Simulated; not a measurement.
**Lattice dynamics of CaCd (Pm-3m)**

The cell of CaCd (Pm-3m) is at rest. What are its phonons? After the zone centre comes a 4×4×4 q mesh on a 12×12×12 k mesh.

Program: an electronic-structure code. Level of theory: DFT PBEsol, scalar-relativistic, plane waves, PAW; PAW set soft_1. Results are calculated unless marked as measured.

**1. The structure**

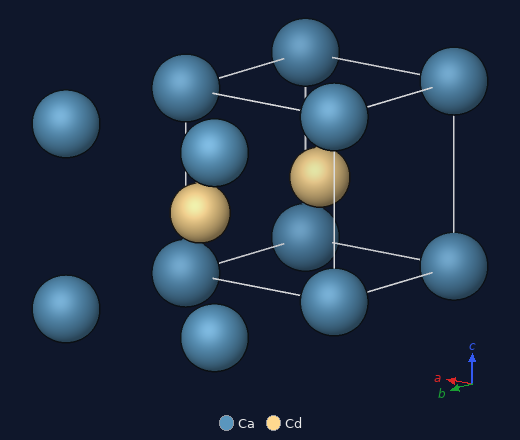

The cell as given, from a free direction (calcium blue, cadmium orange). 1×2×1 cells are drawn. Some periodic images of atoms are drawn too.

Coordinates:

```cif
data_structure
_symmetry_space_group_name_H-M 'Pm-3m'
_symmetry_Int_Tables_number 221
_cell_length_a 3.7696
_cell_length_b 3.7696
_cell_length_c 3.7696
_cell_angle_alpha 90.000
_cell_angle_beta 90.000
_cell_angle_gamma 90.000
_cell_volume 53.57
loop_
_atom_site_label
_atom_site_type_symbol
_atom_site_symmetry_multiplicity
_atom_site_Wyckoff_symbol
_atom_site_fract_x
_atom_site_fract_y
_atom_site_fract_z
_atom_site_occupancy
Ca1 Ca 1 a 0.00000 0.00000 0.00000 1
Cd1 Cd 1 b 0.50000 0.50000 0.50000 1
```

**2. Zone-centre response**

The cell comes from relaxations at this level that are not shown. The zone centre comes first: it holds the modes that light can see, as far as symmetry allows. No field response is asked, since the mesh shows no gap.

input.yaml reads:

```yaml
crystal:
  lattice:
    - [3.7695974723, 0.0, 0.0]
    - [0.0, 3.7695974723, 0.0]
    - [0.0, 0.0, 3.7695974723]
  atoms:
    - { symbol: Ca, position: [0.0, 0.0, 0.0] }
    - { symbol: Cd, position: [0.5, 0.5, 0.5] }
kpoints:
  mp_grid: { grid: [12, 12, 12] }
hamiltonian:
  xc: pbesol
  pseudopotentials: { kind: paw, paw: { folder: soft_1 }, xc_functional: pbe }
scf:
  occupations: { method: methfessel_paxton, width: 0.2 }
output:
  eigenvalues: true
phonons:
  method: dfpt
```

On the command line:

```
dft run input.yaml --threads 4 --pin off --max-ram 10240MiB --backend cpu --events-out ev --progress --plain --runs-dir out
```

Numbers of over 12 decimals in the logs are rounded to 6 here.

The log of the run:

```text
Engine: dft, aarch64-unknown-linux-gnu
Pseudopotentials: kind: paw
Pseudopotential: Ca, paw, valence charge 10, recommended cutoff 420 eV (normal), soft_1/Ca.paw
Pseudopotential: Cd, paw, valence charge 20, recommended cutoff 420 eV (normal), soft_1/Cd.paw
Functional definition: PBEsol
  exchange = pbesol_x
  correlation = pbesol_c
Crystal: 2 atoms, lattice volume = 53.565 Å³
Basis set: ecut = 420 eV, 1021 PW (Γ), exchange–correlation on 54×54×54 points (8 copies of the dense FFT grid, shifted against one another)
Bands: 19, of which v1, the nominal top of the filled ones, is band 15 counted from 1 (14 counted from 0)
Symmetry: 48 space group operations
k-points: 196 of 1728 (irreducible under 8 space group operations, time reversal used)
Non-local potential: Ca, projectors of the file, l = 0: 3, l = 1: 2, l = 2: 2
Non-local potential: Cd, projectors of the file, l = 0: 3, l = 1: 2, l = 2: 2, l = 3: 1
PAW form: soft (Blöchl's): semilocal exchange-correlation on the pseudo side does not see the compensation charge
PAW frozen core: Ca, regenerated for the run's functional, and the local potential with it (the file was generated under x = pbe(κ = 0.804, μ = 0.219515), c = pbe(β = 0.066725))
PAW frozen core: Cd, regenerated for the run's functional, and the local potential with it (the file was generated under x = pbe(κ = 0.804, μ = 0.219515), c = pbe(β = 0.066725))
PAW one-centre angular grid: Ca, 110 points (default); XC on 64 Gauss nodes
PAW one-centre angular grid: Cd, 590 points (default); XC on 64 Gauss nodes
Initial density: superposition of atomic densities (chi_scale 0.1, normalization cell, long waves kept (reshape's long-wave potential 0.00 eV rms))
Initial wavefunctions: pseudopotential atomic-orbital guess
Functional: x = pbesol(κ = 0.804, μ = 0.123457), c = pbesol(β = 0.046)
SCF iter   1: F=—  HF=-9980.023331 eV  |F-HF|=—  |Δ(HF+E_count)|=         —  Δρ=7.16e-2  dr2=4.51e0  ethr=3.10e-3  ⟨swp⟩=5.7  Hψ=18417  notcnv=0
preconditioner: auto → Kerker (q_TF=auto, 2.477 Å⁻¹)  [metal: Δε(μ)=0.021 eV  Ē_g=6.427 eV  σ=0.200 eV  W_gap=0.09  n_scr=18 (ndim 8)  ℏωp=19.0 eV  f_vac=0.000  D(μ)=1.65/eV (n_scr^D=18)]
SCF iter   2: F=—  HF=-9978.865275 eV  |F-HF|=—  |Δ(HF+E_count)|=    1.16e0  S|Δr|=    0.00e0  Δρ=2.39e-2  dr2=7.02e-1  ethr=3.10e-3  ⟨swp⟩=2.2  Hψ=8893  notcnv=0
SCF iter   3: F=—  HF=-9978.639642 eV  |F-HF|=—  |Δ(HF+E_count)|=   2.26e-1  S|Δr|=    0.00e0  Δρ=1.11e-2  dr2=1.59e-1  ethr=2.34e-3  ⟨swp⟩=2.0  Hψ=5944  notcnv=0  defer=1
SCF iter   4: F=—  HF=-9978.582000 eV  |F-HF|=—  |Δ(HF+E_count)|=   5.76e-2  S|Δr|=    0.00e0  Δρ=3.13e-3  dr2=6.43e-3  ethr=5.28e-4  ⟨swp⟩=2.0  Hψ=5853  notcnv=0  defer=1
SCF iter   5: F=—  HF=-9978.580197 eV  |F-HF|=—  |Δ(HF+E_count)|=   1.80e-3  S|Δr|=    0.00e0  Δρ=7.64e-4  dr2=3.17e-4  ethr=2.14e-5  ⟨swp⟩=1.9  Hψ=6359  notcnv=0  defer=3
SCF iter   6: F=—  HF=-9978.580225 eV  |F-HF|=—  |Δ(HF+E_count)|=   2.75e-5  S|Δr|=    0.00e0  Δρ=2.18e-4  dr2=3.40e-5  ethr=1.06e-6  ⟨swp⟩=2.1  Hψ=6627  notcnv=0  defer=3
SCF iter   7: F=—  HF=-9978.580222 eV  |F-HF|=—  |Δ(HF+E_count)|=   2.89e-6  S|Δr|=    0.00e0  Δρ=3.87e-5  dr2=8.52e-7  ethr=1.13e-7  ⟨swp⟩=2.7  Hψ=5407  notcnv=0  defer=3
SCF iter   8: F=—  HF=-9978.580221 eV  |F-HF|=—  |Δ(HF+E_count)|=   9.52e-7  S|Δr|=    0.00e0  Δρ=6.71e-6  dr2=3.18e-8  ethr=2.84e-9  ⟨swp⟩=2.0  Hψ=4171  notcnv=0  defer=3
SCF iter   9: F=—  HF=-9978.580221 eV  |F-HF|=—  |Δ(HF+E_count)|=   2.76e-9  S|Δr|=    0.00e0  Δρ=7.89e-7  dr2=1.99e-10  ethr=1.06e-10  ⟨swp⟩=2.1  Hψ=5170  notcnv=0  defer=3
SCF iter  10: F=-9978.580221 eV  HF=-9978.580221 eV  |F-HF|=7.28e-12  |Δ(HF+E_count)|=  1.78e-10  S|Δr|=    0.00e0  Δρ=1.27e-7  dr2=5.63e-12  ethr=1.00e-12  ⟨swp⟩=4.2  Hψ=17063  notcnv=0
the search or the solves at the SCF's close seem to have found levels that the self-consistency loop had missed (the run counts 3). By its estimate they hold under 1e-12 electrons; where the run keeps them, the occupations were computed again with them
SCF 1 converged in 10 iterations: F = -9978.580221 eV  dr2 = 5.63e-12
  greatest PAW one-centre occupation: 1.000 electrons in one spin orbital (limit 2), on the Cd atom at site 1 (counted from 0), in its partial waves of l = 0
DFPT response loops at Γ: preconditioner auto → Kerker (q_TF=auto, 2.477 Å⁻¹) (partly filled bands, converged f_vac=0.000); β = 1.00, the filter's whole step (`scf.mixing.beta` (0.50) is not read by the response loops under this deck's `scf.mixing.preconditioner`; to damp them name `kerker` or `kerker_dos`, under which they read `scf.mixing.beta`, and type it under 1.00, their step now; both keys bind the ground state too); Broyden in place of MSR1
SCF converged after 10 iterations
Stability not checked: this state was not tested for a lower state beside it, because cold or Methfessel-Paxton smearing, or corrected tetrahedra, fill the levels in a way that the test cannot read (fill_not_monotonic; see scf.lower_state_search)
Free energy (F): -9978.580221 eV
Harris-Foulkes:  -9978.580221 eV  (|F-HF|=7.28e-12)
Internal energy: -9978.580528 eV  (E = F + TS)
E sigma→0 (E₀):  -9978.580298 eV
Entropy (-TS):   0.000307 eV (0.153 meV/atom)
Fermi energy:    9.737834 eV
--- Per-component energies (eV) ---
  E_band       = -604.688360
  E_kinetic    = 695.007798
  E_local      = -4288.017488  (includes V_loc(G=0)·N_el)
  E_nonlocal   = 211.350473
  E_hartree    = 1878.463048
  E_xc         = -282.636112
  E_vxc        = -354.401524  (∫ρ·V_xc dr)
  E_paw        = -4870.961172  (= ΣΔE_a)
  E_vpaw       = -625.554059  (= ΣTr[D̂ρ^β])
  E_aug_tail   = 0.000310  (compensation charges beyond the density's cutoff)
  E_ewald      = -3322.248139
  E_core_change = 0.460755  (= ΣΔE_core)
  E_smearing   = 0.000307  (= −TS)
  E_closure    = -0.000000  (closes the sum)
  Σ components = -9978.580221   (vs F -9978.580221, Δ=0.00e0)
--- Band table (eV; the first three rows and the last of 196) ---
  k-point 0: bands = [... 11 lower, 1.2941, 1.2941, 3.3525, 11.2649, 11.2649, 14.1307, 14.1307, 14.1307]
  k-point 1: bands = [... 11 lower, 1.2893, 1.2953, 3.4366, 11.1186, 11.2795, 13.5476, 13.5476, 13.8991]
  k-point 2: bands = [... 11 lower, 1.2763, 1.2986, 3.6877, 10.5758, 11.3204, 13.0427, 13.0427, 13.6489]
  k-point 195: bands = [... 11 lower, 1.4748, 1.4748, 9.0981, 9.0981, 9.0981, 9.8246, 14.1264, 14.1264]
--- Phonons (Γ-DFPT): 2 representative perturbations + reference, on 196 of 1728 k-points (Σ response iterations 7) ---
  k mesh reduced under 8 symmetry operations, with k and −k counted as one. Each operation leaves every solved perturbation unchanged. A smaller set is not used because it would not reduce the number of displacements times k-points to solve
  ASR residual: 1.673e-5 → 0.000e0 eV/Å²; symmetrization residual: 7.029e-6 eV/Å²
  ASR residual per site (eV/Å²): 1.67e-5 1.86e-6
  Γ frequencies (cm⁻¹): 0.00 0.00 0.00 149.86 149.86 149.86
  non-analytic LO–TO correction: not included (Born effective charges unavailable; polar crystals: no LO–TO splitting at Γ)
```

Wall time 12 s (4 threads of Arm Neoverse V2, shared host); peak memory 0.77 GiB; 46 s of CPU time.

Numbers from this step:

| Property | Result |
| --- | --- |
| volume per atom | 26.78 Å³ |
| gap on the k-mesh | 0 eV |
| sum-rule residual before enforcement | 1.67e-5 eV/Å² |
| point group | m-3m |
| highest optical mode at the zone centre (no LO-TO term) | 149.9 cm⁻¹ |
| lowest optical zone-centre mode | 149.9 cm⁻¹ |

Patterns of degenerate modes are one choice out of their space. Modes at Γ, with each element's share of the kinetic energy:

| mode | frequency (cm⁻¹) | symmetry | Ca % | Cd % |
| --- | --- | --- | --- | --- |
| 1 | 0.0 | acoustic | 26 | 74 |
| 2 | 0.0 | acoustic | 26 | 74 |
| 3 | 0.0 | acoustic | 26 | 74 |
| 4 | 149.9 | T1u | 74 | 26 |
| 5 | 149.9 | T1u | 74 | 26 |
| 6 | 149.9 | T1u | 74 | 26 |

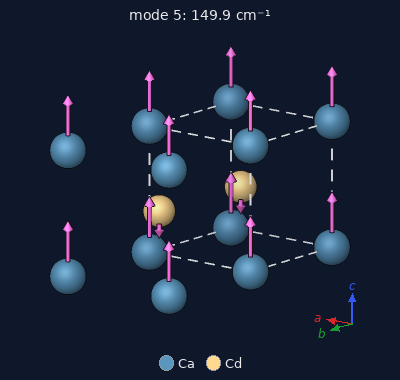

Displacement patterns of mode 5 at Γ; arrows are exaggerated. 1×2×1 cells are drawn. Some periodic images of atoms are drawn too.

Before it was imposed, the acoustic sum rule was missed by 1.7e-5 eV/Å². Small misses are needed for a sound result but don't prove that mesh and cutoff are converged. The lowest optical mode is real, 150 cm⁻¹.

[end of part 1 of 2]

[Logs are printed without paths, hosts, clocks, repeated set-up lines and the standing remarks that a program may print on its own settings, such as how far it seeks lower states.]

[Hosts, paths, dates, database ids (printed as entryN), source tags and the programs' standing remarks are cut or masked in the printed files.]
